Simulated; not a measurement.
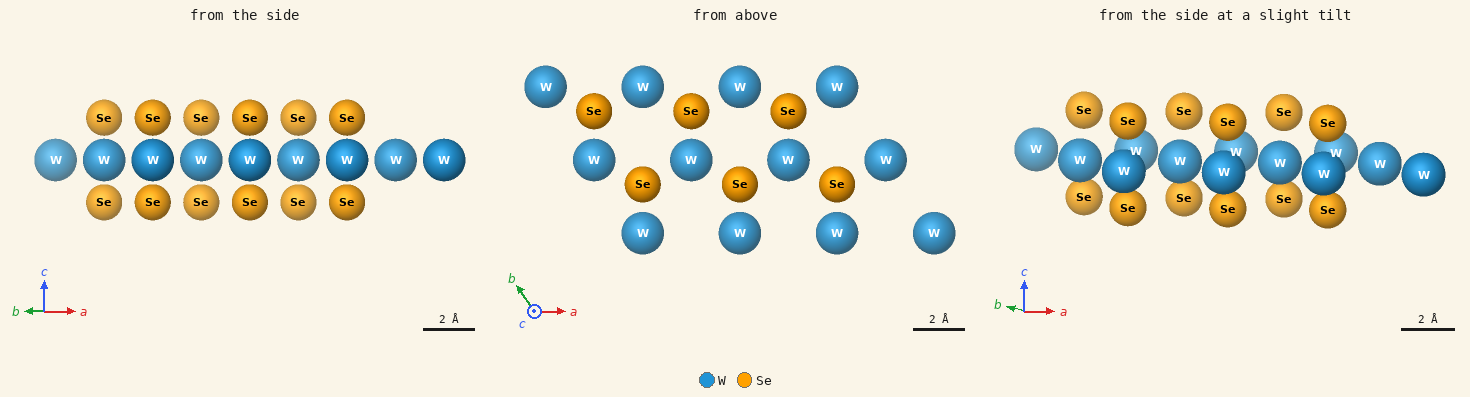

A spheres-only picture of a periodic sheet, seen from the side, from above and from the side at a slight tilt. The surface normal points up in side views; the vacuum is left out. 3×2 cells are drawn in the plane, with atoms at the edges repeated.

The cell holds 1 W, 2 Se.

### Name the terminations.

The top face ends in Se, the bottom face in Se. The two faces are alike.

### How far does the slab extend along the normal?

About 3.3 Å from the lowest to the highest atom.

### Count the planes and say what each contains, starting at the top.

Three planes: Se / W / Se.

The model was built from a structure listed in the Materials Project. The cell was then strained or its atoms displaced on purpose. The program was used for an electronic-structure calculation on it.

At this level of theory the run's own cell isn't at rest (stretched, at -6 GPa and forces up to 1.3 eV/Å), so its distances can differ from those at equilibrium, the more so the softer the solid.

Cost: the PBEsol single point behind this (3 atoms in its input) took 65 s on one thread of Intel Xeon at 2.5 GHz (Skylake/Cascade Lake), with a peak memory of 0.63 GiB. The host was shared with other jobs. The program was a development build.
